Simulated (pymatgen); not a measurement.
# From powder lines to a crystal structure

A compound of potassium and fluorine in the ratio 1 : 1, with a density of 2.53 g/cm³, gives this powder pattern with Cu Kα₁ radiation (1.5406 Å). What is its structure?

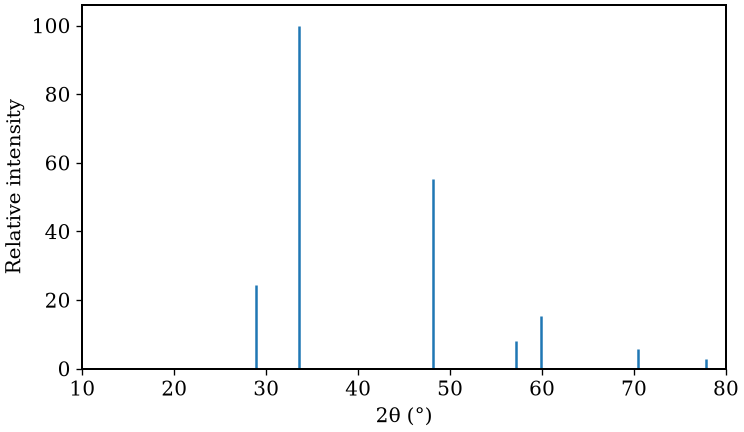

## Solution

1. With Cu Kα₁ radiation (1.5406 Å) the first seven lines stand at 2θ = 28.92°, 33.51°, 48.12°, 57.12°, 59.91°, 70.42° and 77.85°. Their sin² θ stand to each other as 3, 4, 8, 11, 12, 16 and 19, sums of three squares. Only lines with all indices odd or all even occur, so the lattice is face-centred cubic, with a = 5.344 Å.
2. A formula unit weighs 58.1 g/mol. With the density of 2.53 g/cm³ the cell holds ρa³N_A/M = 4.00 of them, so four.
3. Four potassium atoms on a face-centred lattice leave two likely places for the four fluorine atoms: halfway along the edges (rock salt) or at a quarter of the cell's diagonals (zinc blende). In rock salt the two kinds scatter in phase for (200) and in opposite phase for (111); in zinc blende it is (200) that they weaken. Counting electrons, (200) should have about 4.3 times the intensity of (111) in rock salt and 0.12 times in zinc blende. The pattern shows 4.1, so it is rock salt.

KF has the rock salt structure, space group Fm3̄m, a = 5.344 Å. Each atom has six neighbours of the other kind at a/2 = 2.67 Å. (The pattern is a simulation.)

Measured cost: 1.4 s on 1 thread of Arm Neoverse V1, shared host (pymatgen, X-ray powder pattern, KF).
